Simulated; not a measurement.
# LiAl₃: crystal structure

LiAl₃ in the cubic space group Pm3̄m; a = 4.026 Å. This is the relaxed structure, by PBE.

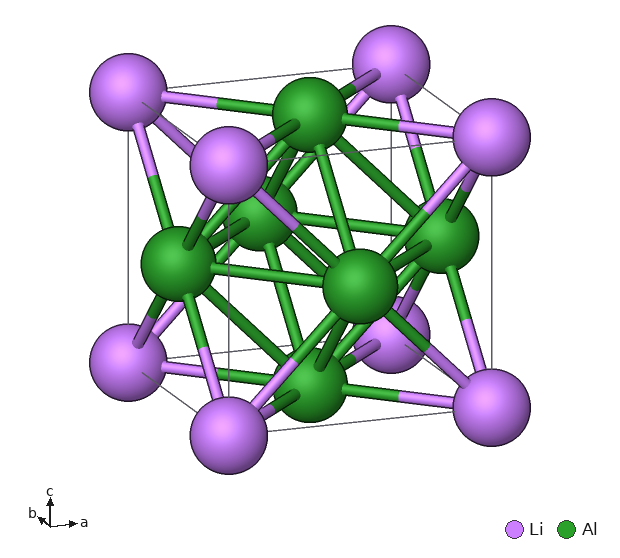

The frame is the conventional cell.

Around each Li lie twelve Al, at the corners of a regular cuboctahedron, 2.85 Å away. Around each Al lie eight Al and four Li, at the corners of a regular cuboctahedron, 2.85 Å away.

With 1 formula unit in a cell of 65.3 Å³ the density is 2.24 g/cm³. Whether LiAl₃ takes this structure at room conditions isn't tested here.

The run (cell relaxation, PBE, LiAl3, 4 atoms, k-mesh 10×10×10, cutoff 420 eV) took 11 s on 1 thread of Arm Neoverse V1, shared host.
